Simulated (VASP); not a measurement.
# Electron bands of GaP

GaP, hexagonal, space group P6₃mc (No. 186), with a = 3.842 Å and c = 6.333 Å. These bands were computed with LDA in VASP (a plane-wave cutoff of 430 eV and 6 × 6 × 4 k-points). Dots are the computed points. Zero is the top of the valence band.

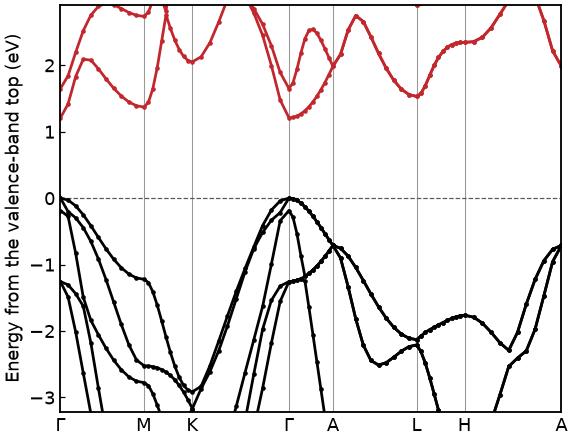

**Where on the path is the highest filled state?** At Γ.

**Where is the bottom of the conduction band?** At Γ.

**Is the gap on this path direct, and how large is it?** Direct, 1.21 eV.

Gaps from LDA tend to fall short of measured ones, often by a third or more.

Run time: 27 s on 4 MPI ranks of Intel Xeon Platinum 8559C (Emerald Rapids), shared host (VASP, SCF and bands, LDA, GaP, 4 atoms, k-mesh 6×6×4, cutoff 430 eV).
